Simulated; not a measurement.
# Phonon calculation, with input and output: Pd (part 1 of 2)

Pd (1 atom in the cell), computed with DFT, PBEsol, PAW with the program's default frozen-core files, scalar-relativistic; harmonic phonons by finite displacements, no spin polarisation.

The structure derives from an entry of the Crystallography Open Database. It belongs to a series of runs on one base structure; here: volume scaled by 1.015, PAW files. Figures and captions count atoms from 1; the log counts them from 0 in places.

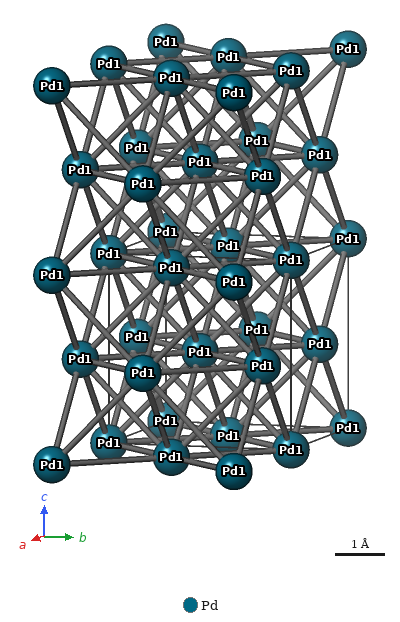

Figure 1. The structure (ball-and-stick view of the cell 4 times as large as that of the calculation, set on its symmetry axes, repeated 2 × 1 × 2, seen slightly off an axis; atoms are numbered from 1 in the order of the input). Near neighbours in the crystal (not all of them lie inside the picture): Pd has 12 Pd at 2.75 Å.

### Input file
```yaml
crystal:
  lattice:
    - [0.0, 1.94724352134, 1.94724352134]
    - [1.94724352134, 0.0, 1.94724352134]
    - [1.94724352134, 1.94724352134, 0.0]
  atoms:
    - { symbol: Pd, position: [0.0, 0.0, 0.0] }
kpoints:
  mp_grid: { grid: [20, 20, 20] }
scf:
  occupations: { method: fermi_dirac, width: 0.05 }
hamiltonian:
  xc: pbesol
  pseudopotentials: { kind: paw }
phonons:
  qmesh: [4, 4, 4]
  qpath:
    path:
      - [0.0, 0.0, 0.0]
      - [0.5, 0.0, 0.5]
      - [0.625, 0.25, 0.625]
      - [0.375, 0.375, 0.75]
      - [0.0, 0.0, 0.0]
      - [0.5, 0.5, 0.5]
      - [0.5, 0.25, 0.75]
      - [0.5, 0.0, 0.5]
    npoints: 6
  temperatures: { t_min: 0, t_max: 1000, t_step: 100 }
```

Run as:
```bash
dft run input.yaml --threads 2 --pin off --max-ram 5120MiB --backend cpu --events-out ev --progress --plain --runs-dir out
```

### Log
```
Engine: dft, aarch64-unknown-linux-gnu
Pseudopotentials: kind: paw
Pseudopotential: Pd, paw, valence charge 18, recommended cutoff 420 eV (normal), Pd.paw
Functional definition: PBEsol
  exchange = pbesol_x
  correlation = pbesol_c
Crystal: 4 atoms, lattice volume = 59.068 Å³
Basis set: ecut = 420 eV, 1135 PW (Γ), FFT grids on a1, a2, −a1+2a2+a3, exchange–correlation on 40×64×64 points (8 copies of the dense FFT grid, shifted against one another)
Bands: 44, of which v1, the nominal top of the filled ones, is band 36 counted from 1 (35 counted from 0)
Symmetry: 16 space group operations
k-points: 531 of 2000
Non-local potential: Pd, projectors of the file, l = 0: 2, l = 1: 2, l = 2: 2, l = 3: 1
PAW form: soft (Blöchl's): semilocal exchange-correlation on the pseudo side does not see the compensation charge
PAW frozen core: Pd, regenerated for the run's functional, and the local potential with it (the file was generated under x = pbe(κ = 0.804, μ = 0.2195149727645171), c = pbe(β = 0.06672455060314922))
PAW one-centre angular grid: Pd, 590 points (default); XC on 64 Gauss nodes
Initial density: handed on by an earlier stage of this run
Initial wavefunctions: those handed on with the density
Functional: x = pbesol(κ = 0.804, μ = 0.12345679012345678), c = pbesol(β = 0.046)
SCF iter   1: F=—  HF=-27626.612938 eV  |F-HF|=—  |Δ(HF+E_count)|=         —  Δρ=3.29e-7  dr2=2.42e-11  ethr=1.00e-12  ⟨swp⟩=4.4  Hψ=66523  notcnv=0
preconditioner: auto → Kerker (q_TF=auto, 2.820 Å⁻¹)  [metal: Δε(μ)=0.006 eV  Ē_g=9.295 eV  σ=0.050 eV  W_gap=0.03  n_scr=26 (ndim 8)  ℏωp=30.6 eV  f_vac=0.000  D(μ)=9.88/eV (n_scr^D=172)]
SCF iter   2: F=-27626.612938 eV  HF=-27626.612938 eV  |F-HF|=0.00e0  |Δ(HF+E_count)|=  7.28e-12  Δρ=1.23e-7  dr2=3.53e-12  ethr=1.00e-12  ⟨swp⟩=3.0  Hψ=64110  notcnv=0
SCF 1 converged in 2 iterations: F = -27626.612938 eV  dr2 = 3.53e-12
  greatest PAW one-centre occupation: 0.999 electrons in one spin orbital (limit 2), on the Pd atom at site 3 (counted from 0), in its partial waves of l = 0
Symmetry: 2 space group operations
k-points: 531 of 2000 (time reversal used)
iter 1 solved again at ethr=2.54e-7 eV; its pass at ethr=3.10e-3 eV (dr2=1.83e-4 eV) is discarded
SCF iter   1: F=—  HF=-27626.612899 eV  |F-HF|=—  |Δ(HF+E_count)|=         —  Δρ=2.73e-4  dr2=3.10e-5  ethr=2.54e-7  ⟨swp⟩=2.3  Hψ=85795  notcnv=0  defer=849
SCF iter   2: F=—  HF=-27626.612916 eV  |F-HF|=—  |Δ(HF+E_count)|=   1.76e-5  Δρ=1.57e-4  dr2=1.14e-5  ethr=4.30e-8  ⟨swp⟩=1.0  Hψ=22434  notcnv=0  defer=849
SCF iter   3: F=—  HF=-27626.612907 eV  |F-HF|=—  |Δ(HF+E_count)|=   9.22e-6  Δρ=1.74e-5  dr2=9.03e-8  ethr=1.59e-8  ⟨swp⟩=2.0  Hψ=33202  notcnv=0  defer=849
SCF iter   4: F=—  HF=-27626.612908 eV  |F-HF|=—  |Δ(HF+E_count)|=   1.29e-6  Δρ=4.97e-6  dr2=7.75e-9  ethr=1.25e-10  ⟨swp⟩=1.3  Hψ=23288  notcnv=0  defer=849
SCF iter   5: F=—  HF=-27626.612908 eV  |F-HF|=—  |Δ(HF+E_count)|=  9.75e-10  Δρ=1.78e-6  dr2=2.09e-9  ethr=1.08e-11  ⟨swp⟩=2.8  Hψ=42211  notcnv=0  defer=849
SCF iter   6: F=—  HF=-27626.612908 eV  |F-HF|=—  |Δ(HF+E_count)|=  1.38e-10  Δρ=4.75e-7  dr2=2.12e-10  ethr=2.90e-12  ⟨swp⟩=1.0  Hψ=22434  notcnv=0  defer=849
SCF iter   7: F=—  HF=-27626.612908 eV  |F-HF|=—  |Δ(HF+E_count)|=  3.27e-11  Δρ=1.45e-7  dr2=1.36e-11  ethr=1.00e-12  ⟨swp⟩=1.0  Hψ=22434  notcnv=0  defer=849
SCF iter   8: F=-27626.612908 eV  HF=-27626.612908 eV  |F-HF|=0.00e0  |Δ(HF+E_count)|=  3.64e-12  Δρ=6.04e-8  dr2=2.72e-12  ethr=1.00e-12  ⟨swp⟩=4.1  Hψ=81653  notcnv=0
SCF 2 converged in 8 iterations: F = -27626.612908 eV  dr2 = 2.72e-12
  greatest PAW one-centre occupation: 0.999 electrons in one spin orbital (limit 2), on the Pd atom at site 1 (counted from 0), in its partial waves of l = 0
Symmetry: 1 space group operations
k-points: 1002 of 2000 (time reversal used)
iter 1 solved again at ethr=2.21e-7 eV; its pass at ethr=3.10e-3 eV (dr2=1.59e-4 eV) is discarded
SCF iter   1: F=—  HF=-27626.612907 eV  |F-HF|=—  |Δ(HF+E_count)|=         —  Δρ=2.77e-4  dr2=2.81e-5  ethr=2.21e-7  ⟨swp⟩=2.3  Hψ=164178  notcnv=0  defer=1579
SCF iter   2: F=—  HF=-27626.612924 eV  |F-HF|=—  |Δ(HF+E_count)|=   1.79e-5  Δρ=1.60e-4  dr2=1.05e-5  ethr=3.90e-8  ⟨swp⟩=1.0  Hψ=42306  notcnv=0  defer=1579
SCF iter   3: F=—  HF=-27626.612915 eV  |F-HF|=—  |Δ(HF+E_count)|=   9.76e-6  Δρ=1.74e-5  dr2=6.76e-8  ethr=1.45e-8  ⟨swp⟩=2.0  Hψ=62632  notcnv=0  defer=1579
SCF iter   4: F=—  HF=-27626.612916 eV  |F-HF|=—  |Δ(HF+E_count)|=   1.75e-6  Δρ=3.40e-6  dr2=5.00e-9  ethr=9.39e-11  ⟨swp⟩=2.5  Hψ=77173  notcnv=0  defer=1579
SCF iter   5: F=—  HF=-27626.612916 eV  |F-HF|=—  |Δ(HF+E_count)|=  9.17e-10  Δρ=1.38e-6  dr2=6.87e-10  ethr=6.94e-12  ⟨swp⟩=1.4  Hψ=52847  notcnv=0  defer=1579
SCF iter   6: F=—  HF=-27626.612916 eV  |F-HF|=—  |Δ(HF+E_count)|=  2.91e-11  Δρ=4.37e-7  dr2=8.78e-11  ethr=1.00e-12  ⟨swp⟩=2.3  Hψ=62647  notcnv=0  defer=1579
SCF iter   7: F=-27626.612916 eV  HF=-27626.612916 eV  |F-HF|=3.64e-12  |Δ(HF+E_count)|=  1.09e-11  Δρ=9.92e-8  dr2=4.02e-12  ethr=1.00e-12  ⟨swp⟩=4.0  Hψ=183705  notcnv=0
SCF 3 converged in 7 iterations: F = -27626.612916 eV  dr2 = 4.02e-12
Basis set: ecut = 420 eV, 1151 PW (Γ), FFT grids on a1, a2, −2a1−2a2+a3, exchange–correlation on 40×54×80 points (8 copies of the dense FFT grid, shifted against one another)
Symmetry: 32 space group operations
k-points: 363 of 2000
SCF iter   1: F=—  HF=-27626.612938 eV  |F-HF|=—  |Δ(HF+E_count)|=         —  Δρ=2.46e-7  dr2=1.45e-11  ethr=1.00e-12  ⟨swp⟩=4.2  Hψ=44946  notcnv=0
preconditioner: auto → Kerker (q_TF=auto, 2.820 Å⁻¹)  [metal: Δε(μ)=0.006 eV  Ē_g=9.313 eV  σ=0.050 eV  W_gap=0.03  n_scr=24 (ndim 8)  ℏωp=30.6 eV  f_vac=0.000  D(μ)=9.88/eV (n_scr^D=174)]
SCF iter   2: F=-27626.612938 eV  HF=-27626.612938 eV  |F-HF|=0.00e0  |Δ(HF+E_count)|=  3.64e-12  Δρ=1.01e-7  dr2=2.29e-12  ethr=1.00e-12  ⟨swp⟩=3.0  Hψ=43211  notcnv=0
SCF 4 converged in 2 iterations: F = -27626.612938 eV  dr2 = 2.29e-12
Symmetry: 4 space group operations
k-points: 363 of 2000 (time reversal used)
iter 1 solved again at ethr=2.32e-7 eV; its pass at ethr=3.10e-3 eV (dr2=1.67e-4 eV) is discarded
SCF iter   1: F=—  HF=-27626.612895 eV  |F-HF|=—  |Δ(HF+E_count)|=         —  Δρ=2.73e-4  dr2=2.68e-5  ethr=2.32e-7  ⟨swp⟩=2.3  Hψ=58990  notcnv=0  defer=685
SCF iter   2: F=—  HF=-27626.612926 eV  |F-HF|=—  |Δ(HF+E_count)|=   3.16e-5  Δρ=1.56e-4  dr2=9.82e-6  ethr=3.72e-8  ⟨swp⟩=1.0  Hψ=15197  notcnv=0  defer=685
SCF iter   3: F=—  HF=-27626.612918 eV  |F-HF|=—  |Δ(HF+E_count)|=   8.42e-6  Δρ=1.62e-5  dr2=5.91e-8  ethr=1.36e-8  ⟨swp⟩=2.0  Hψ=22535  notcnv=0  defer=685
SCF iter   4: F=—  HF=-27626.612911 eV  |F-HF|=—  |Δ(HF+E_count)|=   7.28e-6  Δρ=2.97e-6  dr2=3.96e-9  ethr=8.21e-11  ⟨swp⟩=2.1  Hψ=24970  notcnv=0  defer=685
SCF iter   5: F=—  HF=-27626.612911 eV  |F-HF|=—  |Δ(HF+E_count)|=  2.62e-10  Δρ=1.25e-6  dr2=6.11e-10  ethr=5.50e-12  ⟨swp⟩=2.2  Hψ=25905  notcnv=0  defer=685
SCF iter   6: F=—  HF=-27626.612911 eV  |F-HF|=—  |Δ(HF+E_count)|=  2.91e-11  Δρ=3.48e-7  dr2=6.35e-11  ethr=1.00e-12  ⟨swp⟩=2.3  Hψ=22260  notcnv=0  defer=685
SCF iter   7: F=-27626.612911 eV  HF=-27626.612911 eV  |F-HF|=3.64e-12  |Δ(HF+E_count)|=  3.64e-12  Δρ=8.95e-8  dr2=2.80e-12  ethr=1.00e-12  ⟨swp⟩=4.0  Hψ=66138  notcnv=0
SCF 5 converged in 7 iterations: F = -27626.612911 eV  dr2 = 2.80e-12
  greatest PAW one-centre occupation: 0.999 electrons in one spin orbital (limit 2), on the Pd atom at site 0 (counted from 0), in its partial waves of l = 0
k-points: 561 of 2000 (time reversal used)
iter 1 solved again at ethr=2.44e-7 eV; its pass at ethr=3.10e-3 eV (dr2=1.76e-4 eV) is discarded
SCF iter   1: F=—  HF=-27626.612899 eV  |F-HF|=—  |Δ(HF+E_count)|=         —  Δρ=2.81e-4  dr2=3.34e-5  ethr=2.44e-7  ⟨swp⟩=2.3  Hψ=91214  notcnv=0  defer=1087
preconditioner: auto → Kerker (q_TF=auto, 2.820 Å⁻¹)  [metal: Δε(μ)=0.005 eV  Ē_g=9.313 eV  σ=0.050 eV  W_gap=0.02  n_scr=24 (ndim 8)  ℏωp=30.6 eV  f_vac=0.000  D(μ)=9.88/eV (n_scr^D=174)]
SCF iter   2: F=—  HF=-27626.612929 eV  |F-HF|=—  |Δ(HF+E_count)|=   3.00e-5  Δρ=1.62e-4  dr2=1.23e-5  ethr=4.64e-8  ⟨swp⟩=1.0  Hψ=23515  notcnv=0  defer=1087
SCF iter   3: F=—  HF=-27626.612922 eV  |F-HF|=—  |Δ(HF+E_count)|=   6.69e-6  Δρ=1.84e-5  dr2=1.14e-7  ethr=1.71e-8  ⟨swp⟩=2.0  Hψ=34871  notcnv=0  defer=1087
SCF iter   4: F=—  HF=-27626.612917 eV  |F-HF|=—  |Δ(HF+E_count)|=   5.54e-6  Δρ=4.72e-6  dr2=7.74e-9  ethr=1.58e-10  ⟨swp⟩=1.2  Hψ=24676  notcnv=0  defer=1087
SCF iter   5: F=—  HF=-27626.612917 eV  |F-HF|=—  |Δ(HF+E_count)|=  8.80e-10  Δρ=1.85e-6  dr2=2.98e-9  ethr=1.07e-11  ⟨swp⟩=2.4  Hψ=40300  notcnv=0  defer=1087
SCF iter   6: F=—  HF=-27626.612917 eV  |F-HF|=—  |Δ(HF+E_count)|=  1.75e-10  Δρ=5.01e-7  dr2=3.35e-10  ethr=4.14e-12  ⟨swp⟩=1.0  Hψ=23515  notcnv=0  defer=1087
SCF iter   7: F=—  HF=-27626.612917 eV  |F-HF|=—  |Δ(HF+E_count)|=  3.64e-11  Δρ=1.74e-7  dr2=2.40e-11  ethr=1.00e-12  ⟨swp⟩=1.0  Hψ=23522  notcnv=0  defer=1087
SCF iter   8: F=-27626.612917 eV  HF=-27626.612917 eV  |F-HF|=3.64e-12  |Δ(HF+E_count)|=  3.64e-12  Δρ=5.09e-8  dr2=1.93e-12  ethr=1.00e-12  ⟨swp⟩=4.3  Hψ=87015  notcnv=0
SCF 6 converged in 8 iterations: F = -27626.612917 eV  dr2 = 1.93e-12
Basis set: ecut = 420 eV, 1147 PW (Γ), FFT grids on a1, a2, −a1−a2+a3, exchange–correlation on 40×40×128 points (8 copies of the dense FFT grid, shifted against one another)
Symmetry: 48 space group operations
k-points: 198 of 2000
SCF iter   1: F=—  HF=-27626.612938 eV  |F-HF|=—  |Δ(HF+E_count)|=         —  Δρ=3.35e-7  dr2=2.29e-11  ethr=1.00e-12  ⟨swp⟩=4.3  Hψ=24635  notcnv=0
preconditioner: auto → Kerker (q_TF=auto, 2.820 Å⁻¹)  [metal: Δε(μ)=0.006 eV  Ē_g=9.455 eV  σ=0.050 eV  W_gap=0.03  n_scr=26 (ndim 8)  ℏωp=30.6 eV  f_vac=0.000  D(μ)=9.88/eV (n_scr^D=176)]
SCF iter   2: F=-27626.612938 eV  HF=-27626.612938 eV  |F-HF|=1.46e-11  |Δ(HF+E_count)|=  1.82e-11  Δρ=1.02e-7  dr2=2.93e-12  ethr=1.00e-12  ⟨swp⟩=3.0  Hψ=23147  notcnv=0
SCF 7 converged in 2 iterations: F = -27626.612938 eV  dr2 = 2.93e-12
iter 1 solved again at ethr=2.55e-7 eV; its pass at ethr=3.10e-3 eV (dr2=1.84e-4 eV) is discarded
SCF iter   1: F=—  HF=-27626.612908 eV  |F-HF|=—  |Δ(HF+E_count)|=         —  Δρ=2.82e-4  dr2=3.61e-5  ethr=2.55e-7  ⟨swp⟩=2.4  Hψ=86324  notcnv=0  defer=909
SCF iter   2: F=—  HF=-27626.612929 eV  |F-HF|=—  |Δ(HF+E_count)|=   2.03e-5  Δρ=1.64e-4  dr2=1.42e-5  ethr=5.01e-8  ⟨swp⟩=1.0  Hψ=22334  notcnv=0  defer=909
SCF iter   3: F=—  HF=-27626.612921 eV  |F-HF|=—  |Δ(HF+E_count)|=   7.53e-6  Δρ=1.88e-5  dr2=1.60e-7  ethr=1.97e-8  ⟨swp⟩=2.0  Hψ=33079  notcnv=0  defer=909
SCF iter   4: F=—  HF=-27626.612923 eV  |F-HF|=—  |Δ(HF+E_count)|=   2.25e-6  Δρ=4.03e-6  dr2=1.78e-8  ethr=2.22e-10  ⟨swp⟩=1.2  Hψ=22901  notcnv=0  defer=909
SCF iter   5: F=—  HF=-27626.612923 eV  |F-HF|=—  |Δ(HF+E_count)|=  8.69e-10  Δρ=1.84e-6  dr2=6.66e-9  ethr=2.48e-11  ⟨swp⟩=1.0  Hψ=22334  notcnv=0  defer=909
SCF iter   6: F=—  HF=-27626.612923 eV  |F-HF|=—  |Δ(HF+E_count)|=  1.06e-10  Δρ=7.07e-7  dr2=1.12e-9  ethr=9.24e-12  ⟨swp⟩=1.0  Hψ=22334  notcnv=0  defer=909
SCF iter   7: F=—  HF=-27626.612923 eV  |F-HF|=—  |Δ(HF+E_count)|=  7.64e-11  Δρ=2.65e-7  dr2=9.23e-11  ethr=1.56e-12  ⟨swp⟩=1.0  Hψ=22334  notcnv=0  defer=909
SCF iter   8: F=-27626.612923 eV  HF=-27626.612923 eV  |F-HF|=7.28e-12  |Δ(HF+E_count)|=  3.64e-12  Δρ=6.60e-8  dr2=3.59e-12  ethr=1.00e-12  ⟨swp⟩=4.0  Hψ=96871  notcnv=0
SCF 8 converged in 8 iterations: F = -27626.612923 eV  dr2 = 3.59e-12
Basis set: ecut = 420 eV, 1191 PW (Γ), FFT grids on a1, a2, −2a1+2a2+a3, exchange–correlation on 40×40×108 points (8 copies of the dense FFT grid, shifted against one another)
Symmetry: 64 space group operations
SCF iter   1: F=—  HF=-27626.612938 eV  |F-HF|=—  |Δ(HF+E_count)|=         —  Δρ=1.05e-7  dr2=2.04e-12  ethr=1.00e-12  ⟨swp⟩=4.1  Hψ=24397  notcnv=0
preconditioner: auto → Kerker (q_TF=auto, 2.820 Å⁻¹)  [metal: Δε(μ)=0.006 eV  Ē_g=9.287 eV  σ=0.050 eV  W_gap=0.03  n_scr=26 (ndim 8)  ℏωp=30.6 eV  f_vac=0.000  D(μ)=9.88/eV (n_scr^D=176)]
SCF iter   2: F=-27626.612938 eV  HF=-27626.612938 eV  |F-HF|=7.28e-12  |Δ(HF+E_count)|=    0.00e0  Δρ=4.18e-8  dr2=3.99e-13  ethr=1.00e-12  ⟨swp⟩=2.1  Hψ=16696  notcnv=0
SCF 9 converged in 2 iterations: F = -27626.612938 eV  dr2 = 3.99e-13
iter 1 solved again at ethr=2.59e-7 eV; its pass at ethr=3.10e-3 eV (dr2=1.86e-4 eV) is discarded
```

Run time: the PBEsol phonon run behind this took 7.7 min (wall time) on 2 threads of Arm Neoverse V1, with a peak memory of 2.2 GiB. The host was shared, and the program was a development build.
